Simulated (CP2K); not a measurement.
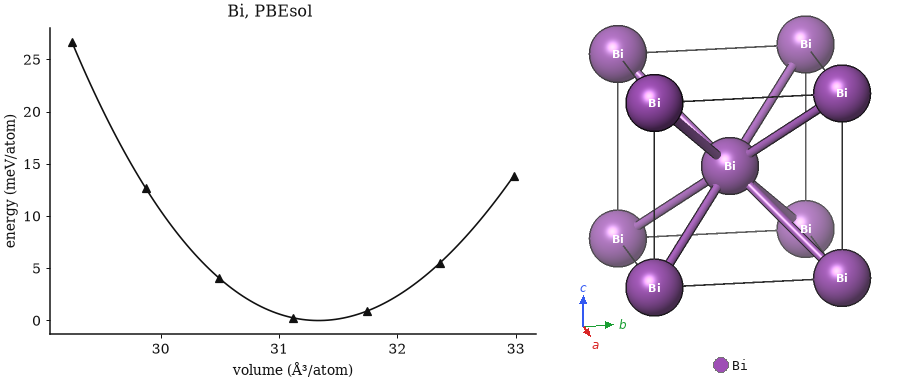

Plotted: energy against volume for Bi, space group Im-3m (No. 229). The conventional cell is drawn beside the plot.

Structure:
```cif
data_structure
_symmetry_space_group_name_H-M 'P 1'
_symmetry_Int_Tables_number 1
_cell_length_a 3.4319
_cell_length_b 3.4319
_cell_length_c 3.4319
_cell_angle_alpha 109.471
_cell_angle_beta 109.471
_cell_angle_gamma 109.471
_cell_volume 31.12
loop_
_atom_site_label
_atom_site_type_symbol
_atom_site_fract_x
_atom_site_fract_y
_atom_site_fract_z
_atom_site_occupancy
Bi1 Bi 0.00000 0.00000 0.00000 1
```

Method: DFT in Gaussian orbitals with a plane-wave density, no spin polarisation; energies at scaled volumes of the given cell, shape and fractions fixed, counted from the fit's minimum, third-order Birch-Murnaghan fit (CP2K 2026.2). Level: PBEsol.

| setting | value |
| --- | --- |
| k mesh | 9×9×9 |
| occupations | Fermi–Dirac |
| smearing width | 0.05 eV |
| potentials | GTH PBE with UZH TZVP basis |
| density cutoff | 6123 eV |
| program settings | ngrids 4, basis sets Bi TZVP-MOLOPT-PBE-GTH-q5, cutoff ry 450 Ry, rel cutoff ry 60 Ry |

From this curve and the settings, what does the calculation give for the pressure at the same points?

The pressure falls from 4.36 GPa at volume 29.25 Å³/atom to −2.59 GPa at 32.98 Å³/atom, and changes sign near 31.34 Å³/atom.

| volume (Å³/atom) | pressure (GPa) |
| --- | --- |
| 29.25 | 4.36 |
| 29.87 | 2.88 |
| 30.49 | 1.57 |
| 31.12 | 0.39 |
| 31.74 | −0.69 |
| 32.36 | −1.69 |
| 32.98 | −2.59 |

Note: spin-orbit coupling left out, heavy elements.

Timing: the PBEsol equation of state behind this needed 1.8 min (wall time) on one thread of Arm Neoverse V2. The host was shared, so the time is rough.
